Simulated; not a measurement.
**The complex V_Mg-V_H in MgH2 (P4_2/mnm) at charge −1**

How does the lattice of MgH2 (P4_2/mnm) respond to V_Mg-V_H at charge −1, and which states lie at the filling edge? The model is a cell of 72 host atoms with 1 Mg and 1 H taken out.

Calculated with an electronic-structure code; plane-wave PAW DFT, PBEsol; relaxation and single points of a defect supercell at fixed charge in a uniform background.

## (1) Set-up

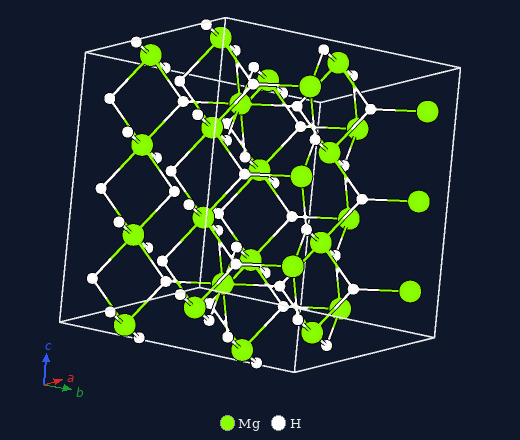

The starting structure, seen from a free direction (magnesium green, hydrogen white). Some periodic images of atoms are drawn too.

The cell holds 70 atoms: 23 Mg and 47 H. Cell: a = 8.954 Å, b = 8.954 Å, c = 9.023 Å, α = 90.0°, β = 90.0°, γ = 90.0°. It derives from MgH2 (space group P4_2/mnm). Nearest the centre at fractional (0.576, 0.576, 0.667): H28 at 2.17 Å, H48 at 2.17 Å, H54 at 2.17 Å, H34 at 2.17 Å, Mg61 at 2.67 Å, Mg67 at 2.67 Å, H15 at 2.89 Å, H65 at 3.16 Å. The cell carries charge −1.

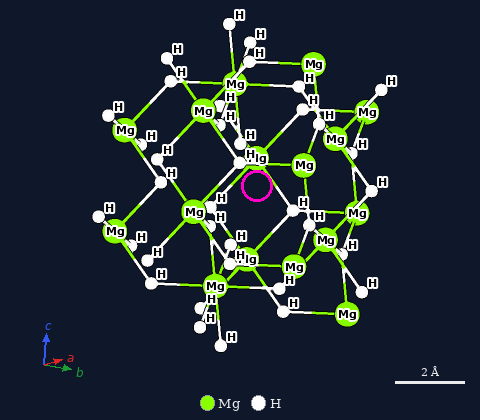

The atoms within 5 Å of the centre. A ring marks the centre wherever it is empty.

As a file:

```xyz
70
Lattice="8.9544 0.0000 0.0000 0.0000 8.9544 0.0000 0.0000 0.0000 9.0232" Properties=species:S:1:pos:R:3 pbc="T T T"
Mg    2.2386    2.2386    1.5039
Mg    0.0000    0.0000    0.0000
H     3.1141    3.1141    0.0000
H     3.6017    0.8755    1.5039
H     1.3631    1.3631    0.0000
H     0.8755    3.6017    1.5039
Mg    2.2386    2.2386    4.5116
Mg    0.0000    0.0000    3.0077
H     3.1141    3.1141    3.0077
H     3.6017    0.8755    4.5116
H     1.3631    1.3631    3.0077
H     0.8755    3.6017    4.5116
Mg    2.2386    2.2386    7.5194
Mg    0.0000    0.0000    6.0155
H     3.1141    3.1141    6.0155
H     3.6017    0.8755    7.5194
H     1.3631    1.3631    6.0155
H     0.8755    3.6017    7.5194
Mg    2.2386    6.7158    1.5039
Mg    0.0000    4.4772    0.0000
H     3.1141    7.5913    0.0000
H     3.6017    5.3527    1.5039
H     1.3631    5.8403    0.0000
H     0.8755    8.0789    1.5039
Mg    2.2386    6.7158    4.5116
Mg    0.0000    4.4772    3.0077
H     3.1141    7.5913    3.0077
H     3.6017    5.3527    4.5116
H     1.3631    5.8403    3.0077
H     0.8755    8.0789    4.5116
Mg    2.2386    6.7158    7.5194
Mg    0.0000    4.4772    6.0155
H     3.1141    7.5913    6.0155
H     3.6017    5.3527    7.5194
H     1.3631    5.8403    6.0155
H     0.8755    8.0789    7.5194
Mg    6.7158    2.2386    1.5039
Mg    4.4772    0.0000    0.0000
H     7.5913    3.1141    0.0000
H     8.0789    0.8755    1.5039
H     5.8403    1.3631    0.0000
H     5.3527    3.6017    1.5039
Mg    6.7158    2.2386    4.5116
Mg    4.4772    0.0000    3.0077
H     7.5913    3.1141    3.0077
H     8.0789    0.8755    4.5116
H     5.8403    1.3631    3.0077
H     5.3527    3.6017    4.5116
Mg    6.7158    2.2386    7.5194
Mg    4.4772    0.0000    6.0155
H     7.5913    3.1141    6.0155
H     8.0789    0.8755    7.5194
H     5.8403    1.3631    6.0155
H     5.3527    3.6017    7.5194
Mg    6.7158    6.7158    1.5039
Mg    4.4772    4.4772    0.0000
H     7.5913    7.5913    0.0000
H     8.0789    5.3527    1.5039
H     5.8403    5.8403    0.0000
H     5.3527    8.0789    1.5039
Mg    6.7158    6.7158    4.5116
Mg    4.4772    4.4772    3.0077
H     7.5913    7.5913    3.0077
H     8.0789    5.3527    4.5116
H     5.8403    5.8403    3.0077
H     5.3527    8.0789    4.5116
Mg    6.7158    6.7158    7.5194
H     7.5913    7.5913    6.0155
H     8.0789    5.3527    7.5194
H     5.3527    8.0789    7.5194
```

Known beforehand: the electronic dielectric constant, (4.16, 4.16, 4.21), and the static one, (11.89, 11.89, 8.50), from a response run on this crystal (DFPT, PBEsol) at that run's own cell.

The cell's shortest repeat is 9.0 Å.

The run is spin-polarised, with the moment locked to 2 μB.

## (2) Relaxing the atoms, PBEsol

Each atom starts 0.05 Å or so off its site in a random direction: a symmetric start keeps its symmetry, and would miss off-centre moves and Jahn–Teller distortions. Forces are taken at one point at (¼, ¼, ¼). The cell holds 1 electron more than the neutral one, with a uniform background that keeps it neutral on the whole. The moment is locked at 2 μB to get this spin state; other moments, where tried, are runs of their own.

A first try with fixed occupations did not converge (60 cycles in all, 51 s). This run has a Fermi–Dirac width of 0.01 eV.

qm1_M2.relax_smeared/input.yaml

```yaml
crystal:
  lattice:
    - [4.47718515, 0.0, 0.0]
    - [0.0, 4.47718515, 0.0]
    - [0.0, 0.0, 3.0077407]
  atoms:
    - { symbol: Mg, position: [0.5, 0.5, 0.5] }
    - { symbol: Mg, position: [0.0, 0.0, 0.0] }
    - { symbol: H, position: [0.69554375, 0.69554375, 0.0] }
    - { symbol: H, position: [0.80445625, 0.19554375, 0.5] }
    - { symbol: H, position: [0.30445625, 0.30445625, 0.0] }
    - { symbol: H, position: [0.19554375, 0.80445625, 0.5] }
  supercell: [2, 2, 3]
  defects: [{ vacancy: 67 }, { vacancy: 70 }]
total_charge: -1
basis:
  ecutwfc: 420
  xc_grid: 2
hamiltonian:
  xc: pbesol
kpoints:
  mp_grid: { grid: [1, 1, 1], shift: [0.25, 0.25, 0.25] }
magnetization:
  spin_polarized: true
  initial_magnetization: 2
  spin_locking: { lock_magnetization: hard }
scf:
  occupations: { method: fermi_dirac, width: 0.01 }
  max_iter: 60
output:
  forces: true
  charged_corrections:
    epsilon: [4.16, 4.16, 4.21]
    static_epsilon: [11.89, 11.89, 8.5]
    defect_position: [0.576114, 0.576114, 0.666667]
relax:
  f_tol: 0.02
  max_steps: 80
  random_displacement: { amplitude: 0.05, seed: 6937 }
checkpoint:
  write: "../qm1_M2.relax_smeared.run"
  compress: false
  write_wavefunctions: true
  write_every: 100000
```

Launch:

```bash
dft run input.yaml --threads 4 --pin off --max-ram 7536MiB --backend cpu --events-out ev --progress --plain --runs-dir out
```

Numbers of over 12 decimals in the logs are rounded to 6 here.

The program printed:

```text
[... repeated set-up lines and file paths are left out, and long positions are rounded to six places ...]
Engine: dft, aarch64-unknown-linux-gnu
Pseudopotentials: kind: paw
Pseudopotential: Mg, paw, valence charge 10, recommended cutoff 420 eV (normal), Mg.paw
Pseudopotential: H, paw, valence charge 1, recommended cutoff 420 eV (normal), H.paw
Functional definition: PBEsol
  exchange = pbesol_x
  correlation = pbesol_c
Crystal: 70 atoms, lattice volume = 723.489 Å³
Basis set: ecut = 420 eV, 14111 PW (Γ), exchange–correlation on 120×120×128 points (8 copies of the dense FFT grid, shifted against one another)
Bands: 210, of which v1, the nominal top of the filled ones, is band 139 counted from 1 (138 counted from 0)
Symmetry: 1 space group operations
k-points: 1
Non-local potential: Mg, projectors of the file, l = 0: 3, l = 1: 2, l = 2: 1
Non-local potential: H, projectors of the file, l = 0: 2, l = 1: 1
PAW form: soft (Blöchl's): semilocal exchange-correlation on the pseudo side does not see the compensation charge
PAW frozen core: Mg, regenerated for the run's functional, and the local potential with it (the file was generated under x = pbe(κ = 0.804, μ = 0.219515), c = pbe(β = 0.066725))
PAW one-centre angular grid: Mg, 110 points (default); XC on 64 Gauss nodes
PAW one-centre angular grid: H, 110 points (default); XC on 64 Gauss nodes
Initial density: superposition of atomic densities (chi_scale 0.1, normalization cell, long waves kept (reshape's long-wave potential 0.02 eV rms))
Starting moments: Σ|m| = 2 μB on 70 of 70 sites
Initial wavefunctions: pseudopotential atomic-orbital guess
Functional: x = pbesol(κ = 0.804, μ = 0.123457), c = pbesol(β = 0.046)
SCF iter   1: F=—  HF=-44731.430234 eV  |F-HF|=—  |Δ(HF+E_count)|=         —  Δρ=4.08e-2 (↑4.08e-2 ↓3.98e-2)  dr2=4.22e1  dr2_m=1.98e-1  M=2.000 μB ∫|m|=2.013 μB  β_m=0.30  ethr=3.10e-3  ⟨swp⟩=6.0  Hψ=1671  notcnv=0  defer=62
preconditioner: auto → Resta (q_TF=auto, 2.326 Å⁻¹)  ε∞=2.7  [insulator: Δε(μ)=0.117 eV  Ē_g=10.362 eV  σ=0.010 eV  W_gap=0.99  n_scr=170 (ndim 8)  ℏωp=13.4 eV  f_vac=0.002  D(μ)=0.59/eV (n_scr^D=0)  ε∞_Penn≈2.7]
spin=Collinear: Resta preconditioning applied to the charge; magnetization (m = ρ↑ − ρ↓) channel mixes plain (no charge-response kernel on spin).
SCF iter   2: F=—  HF=-44722.973076 eV  |F-HF|=—  |Δ(HF+E_count)|=    8.46e0  Δρ=2.75e-2 (↑2.73e-2 ↓2.75e-2)  dr2=2.09e1  dr2_m=1.66e-1  M=2.000 μB ∫|m|=2.017 μB  β_m=0.58  ethr=3.10e-3  ⟨swp⟩=3.0  Hψ=592  notcnv=0  defer=128
SCF iter   3: F=—  HF=-44717.640303 eV  |F-HF|=—  |Δ(HF+E_count)|=    5.33e0  Δρ=1.84e-2 (↑6.52e-3 ↓1.84e-2)  dr2=8.67e0  dr2_m=3.54e-1  M=2.000 μB ∫|m|=2.082 μB  β_m=0.49  ethr=3.10e-3  ⟨swp⟩=5.5  Hψ=421  notcnv=0  defer=129
SCF iter   4: F=—  HF=-44716.220546 eV  |F-HF|=—  |Δ(HF+E_count)|=    1.42e0  Δρ=1.31e-2 (↑2.87e-3 ↓1.31e-2)  dr2=3.70e0  dr2_m=2.31e-1  M=2.000 μB ∫|m|=2.080 μB  β_m=0.74  ethr=3.10e-3  ⟨swp⟩=2.0  Hψ=494  notcnv=0  defer=131
SCF iter   5: F=—  HF=-44715.611493 eV  |F-HF|=—  |Δ(HF+E_count)|=   6.09e-1  Δρ=8.36e-3 (↑1.13e-3 ↓8.36e-3)  dr2=1.38e0  dr2_m=1.11e-1  M=2.000 μB ∫|m|=2.035 μB  β_m=0.87  ethr=1.33e-3  ⟨swp⟩=2.5  Hψ=433  notcnv=0  defer=132
SCF iter   6: F=—  HF=-44715.580372 eV  |F-HF|=—  |Δ(HF+E_count)|=   3.11e-2  Δρ=7.69e-3 (↑8.93e-4 ↓7.69e-3)  dr2=1.32e0  dr2_m=8.86e-2  M=2.000 μB ∫|m|=2.055 μB  β_m=0.70  ethr=4.97e-4  ⟨swp⟩=1.5  Hψ=392  notcnv=0  defer=132
SCF iter   7: F=—  HF=-44715.568359 eV  |F-HF|=—  |Δ(HF+E_count)|=   1.20e-2  Δρ=6.14e-3 (↑5.04e-4 ↓6.14e-3)  dr2=8.12e-1  dr2_m=6.28e-2  M=2.000 μB ∫|m|=2.050 μB  β_m=0.58  ethr=4.76e-4  ⟨swp⟩=2.0  Hψ=317  notcnv=0  defer=132
SCF iter   8: F=—  HF=-44715.536139 eV  |F-HF|=—  |Δ(HF+E_count)|=   3.22e-2  Δρ=4.59e-3 (↑2.86e-4 ↓4.59e-3)  dr2=4.59e-1  dr2_m=3.49e-2  M=2.000 μB ∫|m|=2.037 μB  β_m=0.44  ethr=2.92e-4  ⟨swp⟩=1.0  Hψ=386  notcnv=0  defer=132
SCF iter   9: F=—  HF=-44715.519094 eV  |F-HF|=—  |Δ(HF+E_count)|=   1.70e-2  Δρ=1.67e-3 (↑2.45e-4 ↓1.67e-3)  dr2=5.52e-2  dr2_m=4.60e-3  M=2.000 μB ∫|m|=2.030 μB  β_m=0.65  ethr=1.65e-4  ⟨swp⟩=1.5  Hψ=290  notcnv=0  defer=132
SCF iter  10: F=—  HF=-44715.528345 eV  |F-HF|=—  |Δ(HF+E_count)|=   9.25e-3  Δρ=4.27e-3 (↑1.15e-4 ↓4.27e-3)  dr2=3.91e-1  dr2_m=3.04e-2  M=2.000 μB ∫|m|=2.038 μB  β_m=0.54  ethr=1.98e-5  ⟨swp⟩=2.5  Hψ=333  notcnv=0  defer=132  recentre
SCF iter  11: F=—  HF=-44715.517486 eV  |F-HF|=—  |Δ(HF+E_count)|=   1.09e-2  Δρ=2.12e-3 (↑1.02e-4 ↓2.12e-3)  dr2=9.87e-2  dr2_m=7.27e-3  M=2.000 μB ∫|m|=2.032 μB  β_m=0.58  ethr=1.98e-5  ⟨swp⟩=2.0  Hψ=332  notcnv=0  defer=132
SCF iter  12: F=—  HF=-44715.516205 eV  |F-HF|=—  |Δ(HF+E_count)|=   1.28e-3  Δρ=8.01e-4 (↑5.97e-5 ↓8.01e-4)  dr2=1.32e-2  dr2_m=1.05e-3  M=2.000 μB ∫|m|=2.031 μB  β_m=0.52  ethr=1.98e-5  ⟨swp⟩=1.0  Hψ=386  notcnv=0  defer=132
SCF iter  13: F=—  HF=-44715.516087 eV  |F-HF|=—  |Δ(HF+E_count)|=   1.18e-4  Δρ=5.91e-4 (↑2.45e-5 ↓5.91e-4)  dr2=7.41e-3  dr2_m=5.84e-4  M=2.000 μB ∫|m|=2.031 μB  β_m=0.76  ethr=4.73e-6  ⟨swp⟩=1.0  Hψ=288  notcnv=0  defer=132
SCF iter  14: F=—  HF=-44715.516128 eV  |F-HF|=—  |Δ(HF+E_count)|=   4.17e-5  Δρ=6.70e-4 (↑1.33e-5 ↓6.70e-4)  dr2=9.83e-3  dr2_m=7.45e-4  M=2.000 μB ∫|m|=2.031 μB  β_m=0.67  ethr=2.66e-6  ⟨swp⟩=1.0  Hψ=354  notcnv=0  defer=132
SCF iter  15: F=—  HF=-44715.515939 eV  |F-HF|=—  |Δ(HF+E_count)|=   1.89e-4  Δρ=3.27e-5 (↑5.40e-6 ↓3.27e-5)  dr2=2.12e-5  dr2_m=1.68e-6  M=2.000 μB ∫|m|=2.031 μB  β_m=0.84  ethr=2.66e-6  ⟨swp⟩=1.0  Hψ=288  notcnv=0  defer=132
SCF iter  16: F=—  HF=-44715.515938 eV  |F-HF|=—  |Δ(HF+E_count)|=   1.18e-6  Δρ=2.51e-5 (↑1.67e-6 ↓2.51e-5)  dr2=1.37e-5  dr2_m=1.01e-6  M=2.000 μB ∫|m|=2.031 μB  β_m=0.89  ethr=3.60e-9  ⟨swp⟩=3.0  Hψ=805  notcnv=0
SCF iter  17: F=—  HF=-44715.515938 eV  |F-HF|=—  |Δ(HF+E_count)|=   1.93e-7  Δρ=1.49e-5 (↑4.54e-7 ↓1.49e-5)  dr2=4.93e-6  dr2_m=3.66e-7  M=2.000 μB ∫|m|=2.031 μB  β_m=0.81  ethr=3.60e-9  ⟨swp⟩=2.5  Hψ=707  notcnv=0
SCF iter  18: F=—  HF=-44715.515938 eV  |F-HF|=—  |Δ(HF+E_count)|=   3.08e-8  Δρ=7.20e-6 (↑4.46e-7 ↓7.20e-6)  dr2=1.01e-6  dr2_m=7.91e-8  M=2.000 μB ∫|m|=2.031 μB  β_m=0.51  ethr=1.77e-9  ⟨swp⟩=2.0  Hψ=463  notcnv=0
SCF iter  19: F=-44715.515938 eV  HF=-44715.515938 eV  |F-HF|=8.13e-9  |Δ(HF+E_count)|=   5.40e-8  Δρ=7.84e-7 (↑1.24e-7 ↓7.84e-7)  dr2=1.18e-8  dr2_m=9.93e-10  M=2.000 μB ∫|m|=2.031 μB  ethr=3.62e-10  ⟨swp⟩=1.5  Hψ=449  notcnv=0
SCF 1 converged in 19 iterations: F = -44715.515938 eV  dr2 = 1.18e-8
  greatest PAW one-centre occupation: 1.000 electrons in one spin orbital (limit 2), on the Mg atom at site 60 (counted from 0), in its partial waves of l = 0
[...]
relax step   9: F+E_penalty+E_count = -44716.42766536 eV  Δ(F+E_penalty+E_count) = -1.279e-1 eV  max|allowed force component| = 6.437e-1 eV/Å  Δτ_max = 0.1950 Å  (5 SCF iters, dr2 threshold 2.46e-5 eV, accepted)
relax step  10: F+E_penalty+E_count = -44716.65141389 eV  Δ(F+E_penalty+E_count) = -2.237e-1 eV  max|allowed force component| = 9.946e-1 eV/Å  Δτ_max = 0.1941 Å  (6 SCF iters, dr2 threshold 1.00e-4 eV, accepted)
relax step  11: F+E_penalty+E_count = -44716.87200901 eV  Δ(F+E_penalty+E_count) = -2.206e-1 eV  max|allowed force component| = 8.557e-1 eV/Å  Δτ_max = 0.1951 Å  (6 SCF iters, dr2 threshold 1.00e-4 eV, accepted)
relax step  12: F+E_penalty+E_count = -44716.92951964 eV  Δ(F+E_penalty+E_count) = -5.751e-2 eV  max|allowed force component| = 3.631e-1 eV/Å  Δτ_max = 0.1922 Å  (5 SCF iters, dr2 threshold 1.00e-4 eV, accepted)
relax step  13: F+E_penalty+E_count = -44716.97183534 eV  Δ(F+E_penalty+E_count) = -4.232e-2 eV  max|allowed force component| = 1.924e-1 eV/Å  Δτ_max = 0.1949 Å  (6 SCF iters, dr2 threshold 2.37e-5 eV, accepted)
relax step  14: F+E_penalty+E_count = -44716.97007231 eV  Δ(F+E_penalty+E_count) = +1.763e-3 eV  max|allowed force component| = 1.051e-1 eV/Å  Δτ_max = 0.2000 Å  (6 SCF iters, dr2 threshold 6.66e-6 eV, rejected (line search))
relax step  15: F+E_penalty+E_count = -44716.98964249 eV  Δ(F+E_penalty+E_count) = -1.781e-2 eV  max|allowed force component| = 6.516e-2 eV/Å  Δτ_max = 0.0969 Å  (7 SCF iters, accepted)
relax step  16: F+E_penalty+E_count = -44716.99254473 eV  Δ(F+E_penalty+E_count) = -2.902e-3 eV  max|allowed force component| = 2.193e-2 eV/Å  Δτ_max = 0.0846 Å  (6 SCF iters, dr2 threshold 4.87e-7 eV, accepted)
SCF iter   1: F=—  HF=-44716.993308 eV  |F-HF|=—  |Δ(HF+E_count)|=         —  Δρ=2.89e-4 (↑2.78e-4 ↓2.89e-4)  dr2=1.75e-3  dr2_m=7.67e-6  M=2.000 μB ∫|m|=2.049 μB  β_m=0.30  ethr=5.74e-6  ⟨swp⟩=5.5  Hψ=998  notcnv=0  defer=130
SCF iter   2: F=—  HF=-44716.993090 eV  |F-HF|=—  |Δ(HF+E_count)|=   2.18e-4  Δρ=2.06e-4 (↑1.97e-4 ↓2.06e-4)  dr2=8.96e-4  dr2_m=3.99e-6  M=2.000 μB ∫|m|=2.049 μB  β_m=0.65  ethr=6.30e-7  ⟨swp⟩=1.0  Hψ=484  notcnv=0  defer=130
SCF iter   3: F=—  HF=-44716.992848 eV  |F-HF|=—  |Δ(HF+E_count)|=   2.41e-4  Δρ=1.07e-5 (↑1.07e-5 ↓1.04e-5)  dr2=3.81e-6  dr2_m=3.21e-8  M=2.000 μB ∫|m|=2.049 μB  β_m=0.77  ethr=3.22e-7  ⟨swp⟩=2.0  Hψ=384  notcnv=0  defer=130
SCF iter   4: F=—  HF=-44716.992862 eV  |F-HF|=—  |Δ(HF+E_count)|=   1.40e-5  Δρ=3.38e-6 (↑3.28e-6 ↓3.38e-6)  dr2=2.62e-7  dr2_m=3.62e-9  M=2.000 μB ∫|m|=2.049 μB  β_m=0.89  ethr=1.37e-9  ⟨swp⟩=2.0  Hψ=522  notcnv=0  defer=130
SCF iter   5: F=-44716.992862 eV  HF=-44716.992862 eV  |F-HF|=1.67e-9  |Δ(HF+E_count)|=   9.42e-8  Δρ=5.03e-7 (↑5.01e-7 ↓5.03e-7)  dr2=8.32e-9  dr2_m=8.75e-11  M=2.000 μB ∫|m|=2.049 μB  ethr=3.60e-11  ⟨swp⟩=3.0  Hψ=984  notcnv=0
SCF 17 converged in 5 iterations: F = -44716.992862 eV  dr2 = 8.32e-9
relax step  17: F+E_penalty+E_count = -44716.99286243 eV  Δ(F+E_penalty+E_count) = -3.177e-4 eV  max|allowed force component| = 5.306e-3 eV/Å  Δτ_max = 0.0152 Å  (5 SCF iters, accepted)
NSCF: frozen V_eff on 1 k-points
the band table was solved once a step of the walk had ended and its energy, with any forces and stress, was formed, with the checks that follow a solve (1828 applications of the Hamiltonian). They found nothing against the state; [...]
SCF converged after 5 iterations
Magnetization: 2.0000 μB (140.0000 up, 138.0000 down)
Absolute magnetization: 2.0489 μB (∫|ρ↑−ρ↓|, with the PAW one-centre terms)
Spin contamination: 0.0047 ħ² per cell (⟨S²⟩ above its minimum at these occupations)
Per-site moments (μB) at R_I (Å): [(0.00162234, 0.787304), (0.00154234, 0.793241), (0.00152602, 0.787304), [... 67 left out ...]
Free energy (F): -44716.992862 eV
Harris-Foulkes:  -44716.992862 eV  (|F-HF|=1.67e-9)
Internal energy: -44716.992862 eV  (E = F + TS)
E sigma→0 (E₀):  -44716.992862 eV
Fermi energy:    4.684856 (↑ 5.002536, ↓ 3.309746) eV
--- Per-component energies (eV) ---
  E_band       = -8662.976937
  E_kinetic    = 2396.883822
  E_local      = -40312.361764  (includes V_loc(G=0)·N_el)
  E_nonlocal   = 2270.853014
  E_hartree    = 14514.543123
  E_xc         = -1088.075550
  E_vxc        = -1414.218159  (∫ρ·V_xc dr)
  E_paw        = -6484.937739  (= ΣΔE_a)
  E_vpaw       = -633.161581  (= ΣTr[D̂ρ^β])
  E_aug_tail   = -0.059036  (compensation charges beyond the density's cutoff)
  E_ewald      = -16015.192564
  E_core_change = 1.353832  (= ΣΔE_core)
  E_smearing   = -0.000000  (= −TS)
  E_closure    = -0.000000  (closes the sum)
  E_deformation_potential = -9.761151  (in the stress; not in F)
  Σ components = -44716.992862   (vs F -44716.992862, Δ=0.00e0)
--- Forces (eV/Å), atoms counted from 1 ---
  atom   1  Mg    -0.00035036    -0.00034004     0.00246678
  atom   2  Mg     0.00109496     0.00030258     0.00109953
  [... 12 atoms left out ...]
  atom  15  H      0.00082959     0.00038848     0.00428172
  [... 12 atoms left out ...]
  atom  28  H      0.00026042     0.00135874    -0.00258793
  [... 5 atoms left out ...]
  atom  34  H      0.00281684     0.00230828    -0.00122715
  [... 13 atoms left out ...]
  atom  48  H      0.00291058     0.00219006     0.00127181
  [... 5 atoms left out ...]
  atom  54  H      0.00094684     0.00046789     0.00066057
  [... 4 atoms left out ...]
  atom  59  H      0.00058911     0.00136770    -0.00085749
  [... 1 atom left out ...]
  atom  61  Mg     0.00210352     0.00301550    -0.00382591
  atom  62  Mg    -0.00120715    -0.00047848    -0.00135467
  [... 2 atoms left out ...]
  atom  65  H     -0.00143569    -0.00174455     0.00530637
  [... 1 atom left out ...]
  atom  67  Mg    -0.00158116     0.00027625    -0.00080808
  [... 3 atoms left out ...]
  max |Σ_I F_I| component: 1.96e-5 eV/Å
--- Charged-cell corrections in eV (Makov–Payne, q = -1.000 e, ε = [11.890, 11.890, 8.500]) ---
  F (periodic)     = -44716.992862  (uncorrected; the corrections below are reported, never added to it)
  E_corr1          = +0.211756  (monopole, q²α_M/2ε̄L, of the cell on which ε is isotropic)
  F Makov-Payne    = -44716.781107  (F + E_corr1; no measured alignment; for a localised charge, not one spread in a band: unchecked)
  no potential alignment in this run, which stands beside a crystal: run the host's input off dft write-host-input, and read the two finished runs by dft place-levels (neither reads a slab, a wire or a sheet, whose cell leaves a vacuum)
--- Band table (eV) ---
  k-point 0 ↑: bands = ["-71.8906", "-71.8783", "-71.8249", "-71.6735", [... 202 left out ...] "12.5924", "12.6032", "12.6286", "12.7638"]
  k-point 0 ↓: bands = ["-71.8794", "-71.8701", "-71.8094", "-71.6724", [... 202 left out ...] "12.6583", "12.7023", "12.7360", "12.8679"]
--- Relaxed structure (17 steps of the walk, 16 accepted, 0 SCFs on fresh bases) ---
  F+E_penalty+E_count = -44716.99286243 eV   max|allowed force component| = 5.306e-3 eV/Å
  atoms:
    - { symbol: Mg, position: [0.250278, 0.251155, 0.164793] }
    - { symbol: Mg, position: [0.001025, -0.002786, -0.001516] }
    [... 12 atoms left out ...]
    - { symbol: H, position: [0.351729, 0.417454, 0.630262] }
    [... 12 atoms left out ...]
    - { symbol: H, position: [0.359735, 0.488870, 0.567812] }
    [... 5 atoms left out ...]
    - { symbol: H, position: [0.395990, 0.604047, 0.842994] }
    [... 13 atoms left out ...]
    - { symbol: H, position: [0.602504, 0.403231, 0.487315] }
    [... 5 atoms left out ...]
    - { symbol: H, position: [0.600103, 0.394479, 0.840142] }
    [... 4 atoms left out ...]
    - { symbol: H, position: [0.654587, 0.653244, 0.001925] }
    [... 1 atom left out ...]
    - { symbol: Mg, position: [0.743533, 0.744092, 0.501277] }
    - { symbol: Mg, position: [0.506921, 0.493610, 0.331482] }
    [... 2 atoms left out ...]
    - { symbol: H, position: [0.646141, 0.658834, 0.329379] }
    [... 1 atom left out ...]
    - { symbol: Mg, position: [0.742849, 0.743954, 0.830069] }
    [... 3 atoms left out ...]
```

Elapsed: 3.2 min, on 4 threads of Arm Neoverse V1, shared host; peak memory 1.8 GiB; 13 min of CPU time.

[end of part 1 of 2]

[Logs are printed without paths, hosts, clocks, repeated set-up lines and the standing remarks that a program may print on its own settings, such as how far it seeks lower states.]

[Hosts, paths, dates, database ids (printed as entryN), source tags and the programs' standing remarks are cut or masked in the printed files.]

[A defect's name tells the site on which it was built; relaxed atoms can leave that site.]

[For some hosts the program warned that the k-mesh of the response run may be too coarse for force constants and the static dielectric constant; such warnings are not shown here.]
